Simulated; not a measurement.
# Nb₂SiTe₄: density of states by element and shell

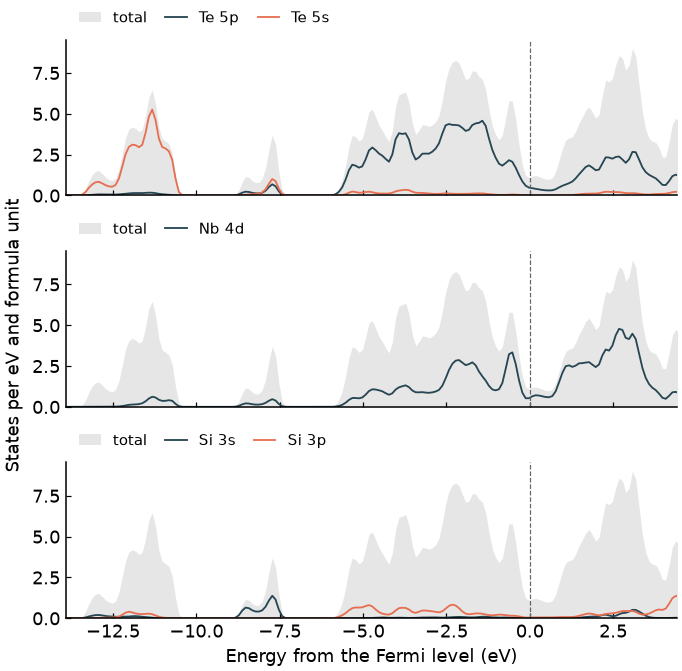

Nb₂SiTe₄, triclinic, space group P1̄ (No. 2), with a = 3.566 Å, b = 6.895 Å, c = 8.285 Å, α = 74.0°, β = 86.9° and γ = 90.0°. Computed with r²SCAN (a plane-wave cutoff of 500 eV and 8 × 4 × 4 k-points); the density of states was taken on 12 × 6 × 6 k-points. The curves are smoothed (Gaussian, σ = 0.1 eV). Zero is the Fermi level.

At the Fermi level the density of states is 1.1 states per eV and formula unit, a mix of Nb 4d (49 %) and Te 5p (43 %). From the Fermi level filled states run without a break down to −5.8 eV; the lowest 1 eV of this range is a mix of Te 5p (52 %), Si 3p (18 %) and Nb 4d (16 %). The highest peak of filled states in the plot, at about −2.2 eV, is a mix of Te 5p (55 %) and Nb 4d (32 %).

Spin–orbit coupling is left out; with Te it would split and shift some states. The run says nothing on whether this crystal structure is the stable one.

Measured cost: 86 s on 4 threads of Arm Neoverse V1, shared host (SCF, fields at the nuclei and DOS, r2SCAN, Nb2SiTe4, 7 atoms, k-mesh 8×4×4, cutoff 500 eV, dense mesh 12×6×6).
